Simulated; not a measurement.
# The gap of AgI as spectra show it

AgI, cubic, space group F4̄3m (No. 216); a = 6.473 Å. An LDA calculation by the program (a plane-wave cutoff of 420 eV and 8 × 8 × 8 k-points); the density of states was taken on 14 × 14 × 14 k-points. Each shell's density of states is weighted with its atomic cross section and its angular factor (linearly polarised light, analyser at 30°) and broadened (Gaussian of 0.1 eV, Lorentzian of 0.1 eV growing by 0.08 eV per eV of depth). The inverse spectrum is the broadened density of empty states without matrix elements.

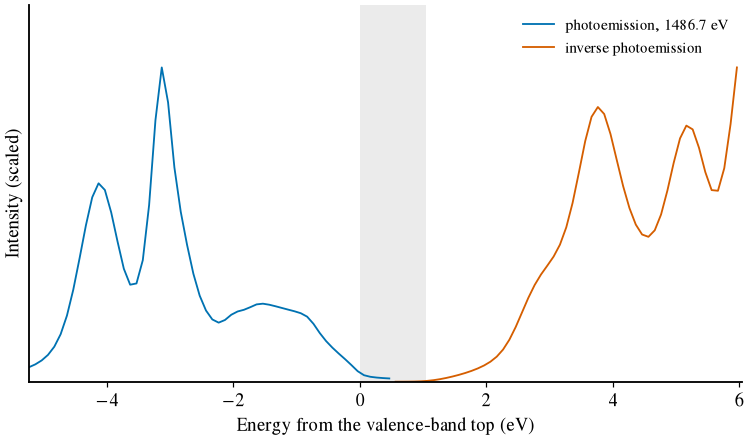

The levels leave a gap of 1.1 eV (shaded). Read at a tenth of each curve's maximum in the plot, the two spectra stand 2.7 eV apart: the photoemission edge lies 0.4 eV below the highest filled state and the inverse spectrum sets in 1.2 eV above the lowest empty state, since few states lie there. By the density of states the highest filled states are mainly I 5p (65 %) with Ag 4d (32 %); the lowest empty ones are mostly Ag 5s (65 %) with I 5p (18 %) and I 5s (11 %). Weighted with their cross sections, the filled states in the plot are mostly Ag 4d (81 %) with I 5p (18 %).

LDA as a rule gives too small a gap. Spin–orbit coupling is left out; with I it would split and shift some states.

The run (SCF, bands and DOS, LDA, AgI, 2 atoms, k-mesh 8×8×8, cutoff 420 eV, dense mesh 14×14×14) took 12 s on 2 threads of Arm Neoverse V2, shared host.
